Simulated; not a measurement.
# Thermal expansion of BeTe

BeTe, cubic, space group F4̄3m (No. 216), with a = 5.717 Å. Computed with RPBE phonons from the program in the quasi-harmonic approximation.

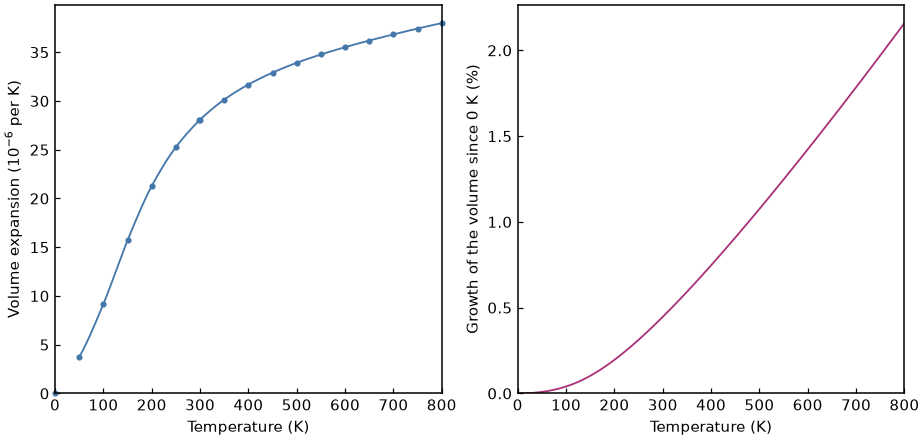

At 300 K the volume grows by 28.1 × 10⁻⁶ per kelvin, which is 9.4 × 10⁻⁶ for a length. From 0 to 800 K the volume grows by 2.16 % in all. The quasi-harmonic approximation behind this lets the phonons depend on the volume and on nothing else, which fails near melting.

Measured cost: 5.9 min on 4 threads of Intel Xeon Platinum 8488C (Sapphire Rapids), shared host (DFPT phonons and thermal expansion, RPBE, BeTe, 2 atoms, k-mesh 8×8×8, cutoff 487.2 eV, q-mesh 4×4×4).
